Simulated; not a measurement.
Run report: TlI, single-point calculation

- system: TlI (4 atoms in the cell)
- method: DFT PBE, spin-orbit coupling, plane waves, PAW

The structure derives from an entry of the Crystallography Open Database. It belongs to a series of runs on one base structure; here: atom 2 (Tl) moved 0.12 A along x.

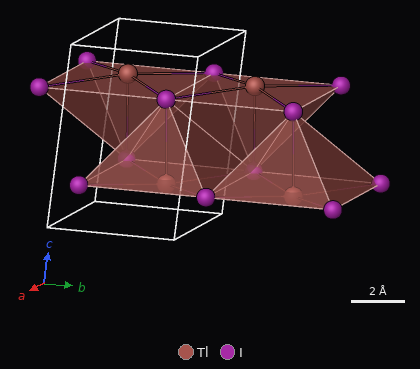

Figure 1. The structure (polyhedral view of the cell of the calculation, set on other vectors, repeated 1 × 2 × 1, seen slightly off an axis; polyhedra are completed across the faces of the cell). An atom can appear more than once, as a periodic image.

The input:
```yaml
crystal:
  lattice:
    - [2.365917897, -6.701452851, 0.0]
    - [2.365917897, 6.701452851, 0.0]
    - [0.0, 0.0, 5.2906872619]
  atoms:
    - { symbol: Tl, position: [0.6170814853, 0.3829185147, 0.25] }
    - { symbol: Tl, position: [0.4082786509, 0.6424416215, 0.75] }
    - { symbol: I, position: [0.8659388872, 0.1340611128, 0.25] }
    - { symbol: I, position: [0.1340611128, 0.8659388872, 0.75] }
basis:
  ecutwfc: 420
  ecutrho_ratio: 4
kpoints:
  mp_grid: { grid: [6, 6, 4] }
hamiltonian:
  xc: pbe
scf:
  occupations: { method: gaussian, width: 0.05 }
output:
  forces: true
  stress: true
  eigenvalues: true
  populations: true
  write_density: true
  write_potential: true
  elf: true
  volumetric_format: npy
magnetization:
  noncollinear: true
  spin_orbit: true
```

Command:
```bash
dft run input.yaml --threads 4 --pin off --max-ram 7168MiB --backend cpu --events-out ev --progress --plain --runs-dir out
```

Output:
```
Engine: dft, x86_64-unknown-linux-gnu
Pseudopotentials: kind: paw_fr
Pseudopotential: Tl, paw_fr, valence charge 13, recommended cutoff 420 eV (normal), Tl.paw#standard-fr
Pseudopotential: I, paw_fr, valence charge 17, recommended cutoff 420 eV (normal), I.paw#standard-fr
Functional definition: PBE
  parameter kappa = 0.804
  parameter beta = 0.06672455060314922
  exchange = pbe_x(kappa = kappa, mu = beta*pi^2/3)
  correlation = pbe_c(beta = beta)
non-collinear run that drives no moment, with spin-orbit: no starting moment large enough to seed its density (crystal.atoms[].spin), no starting occupations that ask for one, no magnetisation constraint and no magnetic field, so the semilocal B_xc is pinned to zero
Crystal: 4 atoms, lattice volume = 167.769 Å³
Basis set: ecut = 420 eV, 3261 PW (Γ), exchange–correlation on 96×96×72 points (8 copies of the dense FFT grid, shifted against one another)
Bands: 72, of which v1, the nominal top of the filled ones, is band 60 counted from 1 (59 counted from 0)
Symmetry: 2 space group operations + 2 with time reversal
Magnetic group: BNS 6.19 (UNI 26), of the structure as read, at distance tolerance 5.5e-5 Å
k-points: 60 of 144 (time reversal used)
Projection manifold: j_resolved (fully-relativistic pseudo-atomic orbitals)
Non-local potential: Tl, projectors of the file, l = 0: 2, l = 1: 4, l = 2: 4, l = 3: 2
Non-local potential: I, projectors of the file, l = 0: 2, l = 1: 4, l = 2: 4, l = 3: 4
PAW form: soft (Blöchl's): semilocal exchange-correlation on the pseudo side does not see the compensation charge
PAW one-centre angular grid: Tl, 590 points (default); XC on 64 Gauss nodes
PAW one-centre angular grid: I, 590 points (default); XC on 96 Gauss nodes
Initial density: superposition of atomic densities (chi_scale 0.1, normalization cell, long waves kept (reshape's long-wave potential 0.03 eV rms))
Initial wavefunctions: pseudopotential atomic-orbital guess
Functional: x = pbe(κ = 0.804, μ = 0.2195149727645171), c = pbe(β = 0.06672455060314922)
SCF iter   1: F=—  HF=-37996.394995 eV  |F-HF|=—  |Δ(HF+E_count)|=         —  Δρ=3.94e-2  dr2=6.44e0  dr2_m=0.00e0 (ungated)  ethr=3.10e-3  |M|=0.00e0 ∫|m|=0.00e0 μB  |m|>n=0.0e0 m-floor=0.0e0 τ_xc=0.0e0  β_m=0.30  ⟨swp⟩=10.7  Hψ=23859  notcnv=0  defer=14
preconditioner: auto → Resta (q_TF=auto, 2.299 Å⁻¹)  ε∞=3.4  [insulator: Δε(μ)=0.783 eV  Ē_g=11.822 eV  σ=0.050 eV  W_gap=1.00  n_scr=38 (ndim 8)  ℏωp=18.1 eV  f_vac=0.024  D(μ)=0.00/eV (n_scr^D=0)  ε∞_Penn≈3.4]
spin=Noncollinear: Resta preconditioning applied to the charge; magnetization (m_x, m_y, m_z) channels mix plain (no charge-response kernel on spin).
SCF iter   2: F=—  HF=-37994.845654 eV  |F-HF|=—  |Δ(HF+E_count)|=    1.55e0  Δρ=2.13e-2  dr2=1.82e0  dr2_m=0.00e0 (ungated)  ethr=3.10e-3  |M|=0.00e0 ∫|m|=0.00e0 μB  |m|>n=0.0e0 m-floor=0.0e0 τ_xc=0.0e0  β_m=0.46  ⟨swp⟩=4.0  Hψ=8035  notcnv=0  defer=396
SCF iter   3: F=—  HF=-37994.215960 eV  |F-HF|=—  |Δ(HF+E_count)|=   6.30e-1  Δρ=4.20e-3  dr2=3.79e-2  dr2_m=0.00e0 (ungated)  ethr=3.04e-3  |M|=0.00e0 ∫|m|=0.00e0 μB  |m|>n=0.0e0 m-floor=0.0e0 τ_xc=0.0e0  β_m=0.69  ⟨swp⟩=3.1  Hψ=7297  notcnv=0  defer=396
SCF iter   4: F=—  HF=-37994.217017 eV  |F-HF|=—  |Δ(HF+E_count)|=   1.06e-3  Δρ=1.44e-3  dr2=8.54e-3  dr2_m=0.00e0 (ungated)  ethr=6.31e-5  |M|=0.00e0 ∫|m|=0.00e0 μB  |m|>n=0.0e0 m-floor=0.0e0 τ_xc=0.0e0  β_m=0.76  ⟨swp⟩=3.0  Hψ=8008  notcnv=0  defer=398
SCF iter   5: F=—  HF=-37994.215995 eV  |F-HF|=—  |Δ(HF+E_count)|=   1.02e-3  Δρ=4.89e-4  dr2=8.82e-4  dr2_m=0.00e0 (ungated)  ethr=1.42e-5  |M|=0.00e0 ∫|m|=0.00e0 μB  |m|>n=0.0e0 m-floor=0.0e0 τ_xc=0.0e0  β_m=0.87  ⟨swp⟩=2.0  Hψ=5228  notcnv=0  defer=398
SCF iter   6: F=—  HF=-37994.216255 eV  |F-HF|=—  |Δ(HF+E_count)|=   2.60e-4  Δρ=1.06e-4  dr2=2.96e-5  dr2_m=0.00e0 (ungated)  ethr=1.47e-6  |M|=0.00e0 ∫|m|=0.00e0 μB  |m|>n=0.0e0 m-floor=0.0e0 τ_xc=0.0e0  β_m=0.94  ⟨swp⟩=2.0  Hψ=5938  notcnv=0  defer=398
SCF iter   7: F=—  HF=-37994.216317 eV  |F-HF|=—  |Δ(HF+E_count)|=   6.26e-5  Δρ=2.67e-5  dr2=2.05e-6  dr2_m=0.00e0 (ungated)  ethr=4.94e-8  |M|=0.00e0 ∫|m|=0.00e0 μB  |m|>n=0.0e0 m-floor=0.0e0 τ_xc=0.0e0  β_m=0.94  ⟨swp⟩=2.3  Hψ=6608  notcnv=0  defer=398
SCF iter   8: F=—  HF=-37994.216320 eV  |F-HF|=—  |Δ(HF+E_count)|=   2.41e-6  Δρ=9.42e-6  dr2=2.21e-7  dr2_m=0.00e0 (ungated)  ethr=3.41e-9  |M|=0.00e0 ∫|m|=0.00e0 μB  |m|>n=0.0e0 m-floor=0.0e0 τ_xc=0.0e0  β_m=0.89  ⟨swp⟩=2.0  Hψ=7522  notcnv=0  defer=398
SCF iter   9: F=-37994.216320 eV  HF=-37994.216320 eV  |F-HF|=4.31e-8  |Δ(HF+E_count)|=   2.82e-7  Δρ=2.67e-6  dr2=2.09e-8  dr2_m=0.00e0 (ungated)  ethr=1.67e-10  |M|=0.00e0 ∫|m|=0.00e0 μB  |m|>n=0.0e0 m-floor=0.0e0 τ_xc=0.0e0  ⟨swp⟩=18.4  Hψ=35850  notcnv=0
SCF 1 converged in 9 iterations: F = -37994.216320 eV  dr2 = 2.09e-8
  greatest PAW one-centre occupation: 0.998 electrons in one spin orbital (limit 2), on the I atom at site 3 (counted from 0), in its partial waves of l = 2
SCF converged after 9 iterations
Magnetization: |M| = 0.0000 μB,  M = (+0.0000, +0.0000, +0.0000) μB
Absolute magnetization: 0.0000 μB (∫|m|)
  site 0: m = (+0.0000, +0.0000, +0.0000) μB, |m| = 0.0000 μB  (R = 1.38 Å)
  site 1: m = (+0.0000, +0.0000, +0.0000) μB, |m| = 0.0000 μB  (R = 1.38 Å)
  site 2: m = (+0.0000, +0.0000, +0.0000) μB, |m| = 0.0000 μB  (R = 1.38 Å)
  site 3: m = (+0.0000, +0.0000, +0.0000) μB, |m| = 0.0000 μB  (R = 1.38 Å)
Free energy (F): -37994.216320 eV
Harris-Foulkes:  -37994.216320 eV  (|F-HF|=4.31e-8)
Internal energy: -37994.216320 eV  (E = F + TS)
E sigma→0 (E₀):  -37994.216320 eV
Fermi energy:    5.726686 eV
--- Per-component energies (eV) ---
  E_band       = -866.269807
  E_kinetic    = 1040.437089
  E_local      = -6253.687403  (includes V_loc(G=0)·N_el)
  E_nonlocal   = 453.503994
  E_hartree    = 2902.978493
  E_xc         = -717.439667
  E_vxc        = -540.747552  (∫ρ·V_xc dr)
  E_paw        = -30036.241169  (= ΣΔE_a)
  E_vpaw       = -1371.736642  (= ΣTr[D̂ρ^β])
  E_aug_tail   = 0.000039  (compensation charges beyond the density's cutoff)
  E_ewald      = -5383.767695
  E_smearing   = -0.000000  (= −TS)
  E_closure    = 0.000000  (closes the sum)
  Σ components = -37994.216320   (vs F -37994.216320, Δ=0.00e0)
--- Forces (eV/Å), atoms counted from 1 ---
  atom   1  Tl    -0.00095880     0.00111912     0.00000000
  atom   2  Tl    -0.04425308    -0.00332217     0.00000000
  atom   3  I      0.04117872    -0.00573499     0.00000000
  atom   4  I      0.00402816     0.00793857     0.00000000
  max |Σ_I F_I| component: 5.00e-6 eV/Å
--- Stress (GPa, compression-positive) ---
        0.061452       0.041093       0.000000
        0.041093       0.047974       0.000000
        0.000000       0.000000      -0.030350
  P = ⅓ Tr σ = 0.0264 GPa (0.264 kbar)
--- Band table (eV; the first three rows and the last of 60) ---
  k-point 0: bands = ["-39.9300", "-39.9300", "-39.9238", "-39.9238", "-39.9234", "-39.9234", "-39.9168", "-39.9168", "-38.2185", "-38.2185", "-38.2154", "-38.2154", "-38.2125", "-38.2125", "-38.2104", "-38.2104", "-38.2076", "-38.2076", "-38.2037", "-38.2037", "-6.7957", "-6.7957", "-6.7817", "-6.7817", "-6.6106", "-6.6106", "-6.6020", "-6.6020", "-6.5961", "-6.5961", "-6.2372", "-6.2372", "-4.4417", "-4.4417", "-4.4252", "-4.4252", "-4.4155", "-4.4155", "-4.3984", "-4.3984", "-4.3890", "-4.3890", "-4.3187", "-4.3187", "0.5746", "0.5746", "0.7848", "0.7848", "2.0641", "2.0641", "2.6766", "2.6766", "3.1005", "3.1005", "3.6894", "3.6894", "4.0163", "4.0163", "4.3444", "4.3444", "8.8353", "8.8353", "8.9409", "8.9409", "9.6725", "9.6725", "10.1461", "10.1461", "10.5690", "10.5690", "10.6965", "10.6965"]
  k-point 1: bands = ["-39.9300", "-39.9300", "-39.9238", "-39.9238", "-39.9234", "-39.9234", "-39.9168", "-39.9168", "-38.2185", "-38.2185", "-38.2154", "-38.2154", "-38.2125", "-38.2125", "-38.2104", "-38.2104", "-38.2077", "-38.2077", "-38.2037", "-38.2037", "-6.7667", "-6.7639", "-6.7159", "-6.7134", "-6.6048", "-6.6035", "-6.6016", "-6.6004", "-6.5898", "-6.5864", "-6.2867", "-6.2819", "-4.4417", "-4.4401", "-4.4237", "-4.4222", "-4.4203", "-4.4156", "-4.4051", "-4.4001", "-4.3928", "-4.3919", "-4.3468", "-4.3459", "0.2316", "0.2368", "0.2562", "0.2624", "2.3188", "2.3224", "3.1194", "3.1230", "3.4748", "3.4939", "3.9065", "3.9546", "4.2486", "4.2571", "4.4129", "4.4301", "8.0284", "8.0428", "8.3004", "8.3572", "9.2036", "9.2692", "9.3887", "9.4442", "9.7715", "9.7817", "10.2923", "10.3160"]
  k-point 2: bands = ["-39.9300", "-39.9300", "-39.9238", "-39.9238", "-39.9234", "-39.9234", "-39.9168", "-39.9168", "-38.2185", "-38.2185", "-38.2154", "-38.2154", "-38.2125", "-38.2125", "-38.2104", "-38.2104", "-38.2077", "-38.2077", "-38.2037", "-38.2037", "-6.7149", "-6.7149", "-6.7027", "-6.7027", "-6.6043", "-6.6043", "-6.5989", "-6.5989", "-6.4371", "-6.4371", "-6.4321", "-6.4321", "-4.4328", "-4.4328", "-4.4285", "-4.4285", "-4.4151", "-4.4151", "-4.4095", "-4.4095", "-4.3884", "-4.3884", "-4.3855", "-4.3855", "-0.0702", "-0.0702", "-0.0640", "-0.0640", "2.8516", "2.8516", "2.8552", "2.8552", "3.9505", "3.9505", "3.9597", "3.9597", "4.7893", "4.7893", "4.7928", "4.7928", "7.3969", "7.3969", "7.4353", "7.4353", "8.6216", "8.6216", "8.6606", "8.6606", "9.8947", "9.8947", "9.8998", "9.8998"]
  k-point 59: bands = ["-39.9300", "-39.9300", "-39.9238", "-39.9238", "-39.9234", "-39.9234", "-39.9168", "-39.9168", "-38.2185", "-38.2185", "-38.2154", "-38.2154", "-38.2125", "-38.2125", "-38.2104", "-38.2104", "-38.2077", "-38.2077", "-38.2037", "-38.2037", "-6.6757", "-6.6757", "-6.6610", "-6.6610", "-6.6010", "-6.6010", "-6.5965", "-6.5965", "-6.4633", "-6.4633", "-6.4599", "-6.4599", "-4.4355", "-4.4355", "-4.4309", "-4.4309", "-4.4170", "-4.4170", "-4.4115", "-4.4115", "-4.3987", "-4.3987", "-4.3964", "-4.3964", "-0.3596", "-0.3596", "-0.3540", "-0.3540", "3.4788", "3.4788", "3.4982", "3.4982", "4.2771", "4.2771", "4.2864", "4.2864", "4.7919", "4.7919", "4.8179", "4.8179", "6.8108", "6.8108", "6.8232", "6.8232", "8.6176", "8.6176", "8.6531", "8.6531", "9.4147", "9.4147", "9.4611", "9.4611"]
--- Löwdin populations: 4 sites ---
  site symbol       q [e]
     0     Tl     12.8942
     1     Tl     12.8966
     2      I     17.0777
     3      I     17.0806
  spilling = 0.000847 (of n_electrons = 60.000000)
```

File populations.tsv:
```
# site	symbol	l	j	q
# orbitals = lowdin
# n_electrons = 60.000000
# spilling = 0.000847
0	Tl	0_6S	0.5	1.937999
0	Tl	1_6P	0.5	0.355597
0	Tl	1_6P	1.5	0.603848
0	Tl	2_5D	1.5	3.998952
0	Tl	2_5D	2.5	5.997838
1	Tl	0_6S	0.5	1.937472
1	Tl	1_6P	0.5	0.357105
1	Tl	1_6P	1.5	0.605303
1	Tl	2_5D	1.5	3.998934
1	Tl	2_5D	2.5	5.997796
2	I	0_5S	0.5	1.884649
2	I	1_5P	0.5	1.787767
2	I	1_5P	1.5	3.405978
2	I	2_4D	1.5	3.999737
2	I	2_4D	2.5	5.999618
3	I	0_5S	0.5	1.885157
3	I	1_5P	0.5	1.788236
3	I	1_5P	1.5	3.407835
3	I	2_4D	1.5	3.999737
3	I	2_4D	2.5	5.999617
```

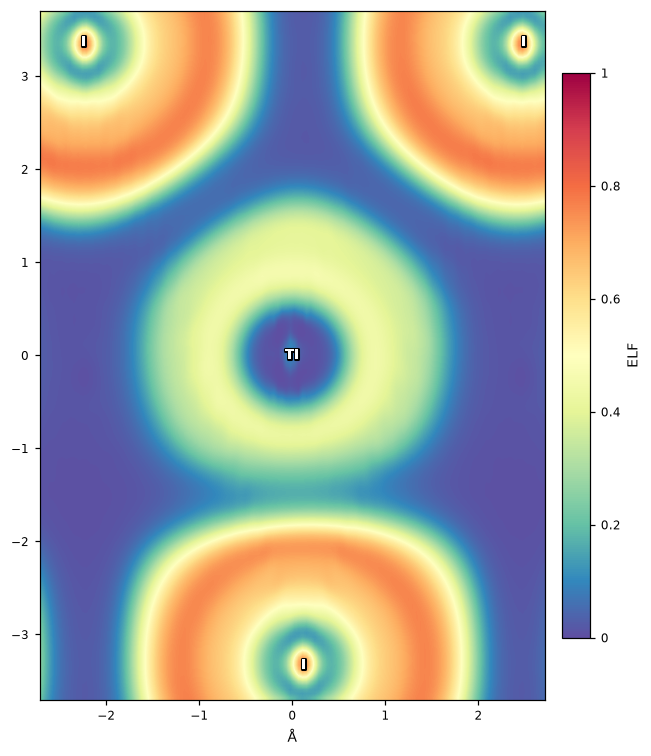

Figure 2. ELF on the (010) plane of the conventional cell. The section cuts through Tl and I sites. Tl–I (3.34 Å): the ELF peaks at about 0.75 in the valence shell of I, 1.3 Å from its nucleus, and drops to about 0.15 between the two atoms. Core electrons are frozen (PAW), so the fields are smoothed inside the atomic spheres.

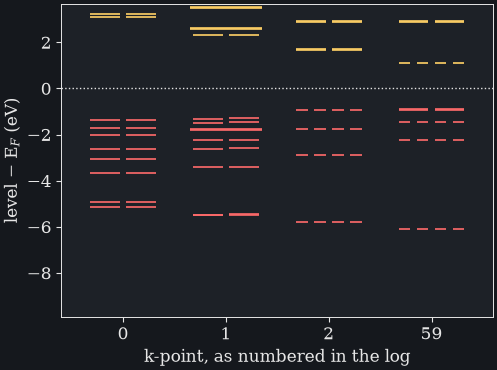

Figure 3. Kohn–Sham levels near the Fermi level (dotted) at the few k-points that the log prints; levels within 0.02 eV of each other stand side by side. Among these points the highest filled and lowest empty levels are 1.99 eV apart; the gap on the full mesh, 1.82 eV, has an edge at a point that isn't printed.

Results in brief:

| quantity | value |
| --- | --- |
| outcome | converged |
| space group (tolerance 0.01 Å) | Pm (6) |
| electrons treated | 60 |
| free energy | −37994.2163 eV |
| Fermi energy | 5.727 eV |
| gap on the k-point mesh | 1.82 eV |
| net moment of the cell | 0.00 μB |
| integrated absolute moment | 0.00 μB |
| pressure | 0.03 GPa |
| largest force (length of the vector) | 0.044 eV/Å |
| hardware | 4 threads of Intel Xeon @ 2.50GHz (Skylake/Cascade Lake), 32 GiB of memory available, shared host |
| wall time | 59 s (CPU time 3.8 min) |
| peak memory | 1.9 GiB |
